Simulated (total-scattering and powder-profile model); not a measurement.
# Thermal motion in the pair distribution function of Rb₂NaAlF₆

Rb₂NaAlF₆ in the cubic space group Fm3̄m, a = 8.449 Å (computed by DFT). G(r) was computed for X-rays from the same positions with three strengths of thermal motion, and cut at Q = 27 Å⁻¹.

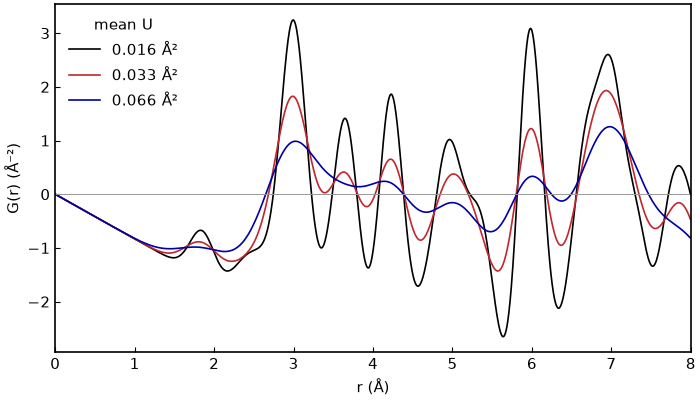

The highest peak shown, at 2.99 Å, sinks from 3.2 to 1.0 Å⁻² as the mean square displacement of the atoms (along one direction) goes from 0.016 to 0.066 Å². A pair's distance spreads by the displacements of both atoms, so its peak has the variance Uᵢ + Uⱼ; the number of pairs, and with it the area, stays. The model lets near neighbours move partly together, which keeps the first peaks sharper than the far ones. Whether Rb₂NaAlF₆ takes this structure at room conditions isn't tested here.
